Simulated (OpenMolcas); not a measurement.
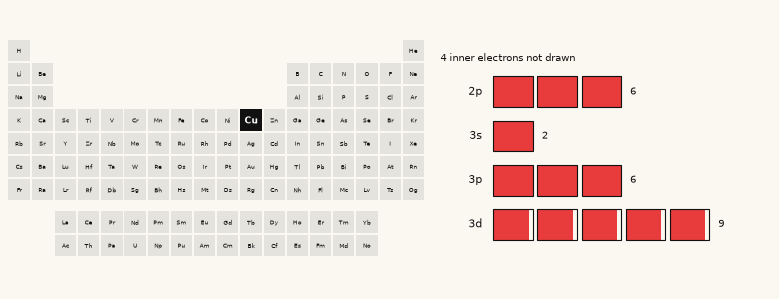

Left, the place of copper in the periodic table; right, the outer shells of the leading configuration of the lowest level: a box for each of the 2l + 1 orbitals, shaded by the share of the shell that is filled, with the electron count at the right.

Cu²⁺: multiconfigurational calculation

System: Cu²⁺, among 4 point charges of −1.25 e at 1.88 Å, tetrahedron (Td), whose field is part of the energies.
Method: state-averaged SS-CASPT2, IPEA shift 0.25, imaginary shift 0.1 hartree, closed shells 3s 3p correlated, active space 9 electrons in the shell 3d, basis ANO-RCC-VTZP, DKH2 scalar Hamiltonian, spin-orbit coupling by RASSI with atomic mean-field integrals (OpenMolcas).

**Input file**
```
&GATEWAY
Coord
1

Cu 0.0 0.0 0.0
Basis=ANO-RCC-VTZP
Group=NoSym
NoMove
AngMom=0.0 0.0 0.0
AMFI
XField
4 Angstrom 0
1.085419 1.085419 1.085419 -1.250000
1.085419 -1.085419 -1.085419 -1.250000
-1.085419 1.085419 -1.085419 -1.250000
-1.085419 -1.085419 1.085419 -1.250000
&SEWARD
&RASSCF
FileOrb=start.orb
Symmetry=1
Spin=2
nActEl=9 0 0
Inactive=9
Ras2=5
CIRoot=5 5 1
SDav=5
CIMx=300
Iter=120 100
PrWF=0.3
OrbListing=Nothing
MaxOrb=0
>>> COPY $Project.JobIph JOB001
&RASSI
NrOfJobIphs=1 5
1 2 3 4 5
IphNames
JOB001
EJob
SpinOrbit
DIPRint=1.0
SOCoupling=1000.0
Subsets=2
Property=9
'ANGMOM' 1 'ANGMOM' 2 'ANGMOM' 3 'MLTPL  1' 1 'MLTPL  1' 2 'MLTPL  1' 3
'AMFI' 1 'AMFI' 2 'AMFI' 3
SOProperty=3
'ANGMOM' 1 'ANGMOM' 2 'ANGMOM' 3
>>> COPY JOB001 $Project.JobIph
&CASPT2
Multistate=5 1 2 3 4 5
NoMult
Frozen=5
IPEA=0.25
Imaginary=0.1
MaxIter=60
WThr=0.0 0.3 0.05
PrWF=0.5
NoMix
```

The file start.orb holds starting orbitals from an earlier step. A driver script formed the levels outside the program, from RASSI's spin-orbit matrix and the CASPT2 energies (for multi-state variants, the effective Hamiltonian), averaged over the components of each term or state. The log and the time are those of the CASPT2 step.

**Output (extracts)**
```
--- CASPT2 ---
Orbital specifications:
      -----------------------

      Symmetry species                           1
                                                 a
      Frozen orbitals                            5
      Inactive orbitals                          4
      Active orbitals                            5
      Secondary orbitals                        45
      Deleted orbitals                           0
      Number of basis functions                 59
Type of calculation                        SS-CASPT2
      Fock operator                              state-specific
      IPEA shift                                 0.25
      Real shift                                 0.00
      Imaginary shift                            0.10
      The input orbitals will be transformed to quasi-canonical
Reference energy:       -1655.0613269404
      E2 (Non-variational):      -0.7215006100
      Shift correction:          -0.0001167903
      E2 (Variational):          -0.7216174003
      Total energy:           -1655.7829443407
      Residual norm:              0.0000000521
      Reference weight:           0.93135
      Contributions to the CASPT2 correlation energy
      Active & Virtual Only:         -0.3532455136
      One Inactive Excited:          -0.2832476255
      Two Inactive Excited:          -0.0850074709
Reference energy:       -1655.0613269404
      E2 (Non-variational):      -0.7215628053
      Shift correction:          -0.0001174571
      E2 (Variational):          -0.7216802624
      Total energy:           -1655.7830072028
      Residual norm:              0.0000000516
      Reference weight:           0.93131
      Contributions to the CASPT2 correlation energy
      Active & Virtual Only:         -0.3532695354
      One Inactive Excited:          -0.2832578673
      Two Inactive Excited:          -0.0850354026
::    CASPT2 Root  1     Total energy:  -1655.78294434
::    CASPT2 Root  2     Total energy:  -1655.78300720
::    CASPT2 Root  3     Total energy:  -1655.78283454
::    CASPT2 Root  4     Total energy:  -1655.77777974
::    CASPT2 Root  5     Total energy:  -1655.77778277
```

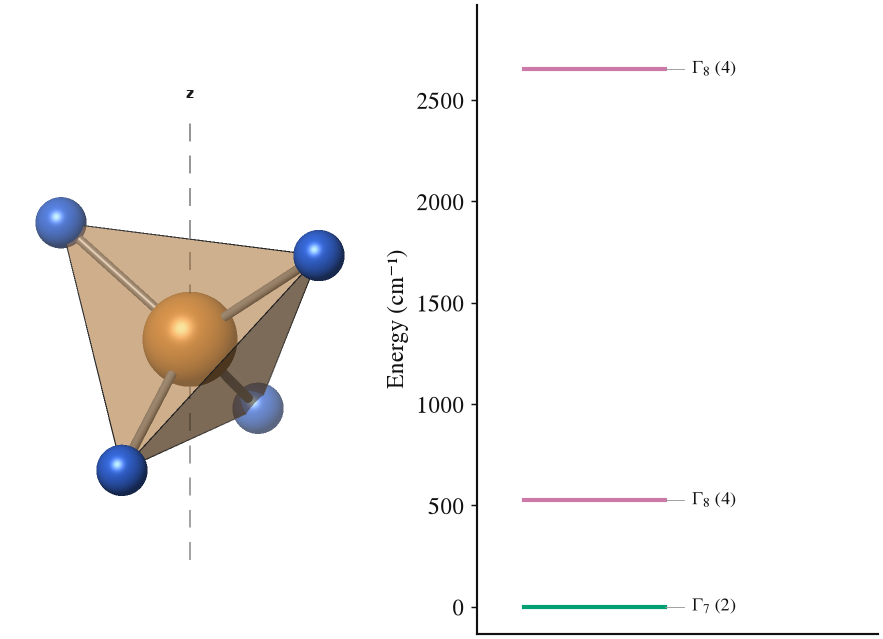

Cu²⁺ (3d⁹) among 4 point charges of −1.25 e at 1.88 Å, arranged as: tetrahedron (Td), with its levels. Labels give the representation in O, Td, D4 or D3 as the site allows (double group for half-integer spin) where it could be assigned and, in brackets, the degeneracy; spin-free states, where drawn, share the zero of the spin-orbit levels. The ground level is Γ₇, a Kramers doublet, 100 % from states of spin multiplicity 2. Its principal g values are 2.00, 2.00 and 2.00, isotropic. The next level lies at 524 cm⁻¹ (Γ₈).

**Key numbers**

- outcome: converged
- energy of the lowest spin-free term: −1655.78293 hartree
- energy of the lowest spin-orbit level: −1655.78666 hartree
- CASPT2 correlation energy: −0.7216 hartree
- largest spread among components of a term: 37.9 cm⁻¹
- lowest reference weight: 0.931
- hardware: 1 CPU thread, shared host
- wall time: 2.6 s

**Notes**

To bear in mind: point charges lack covalency, field too small at true ligand charges.
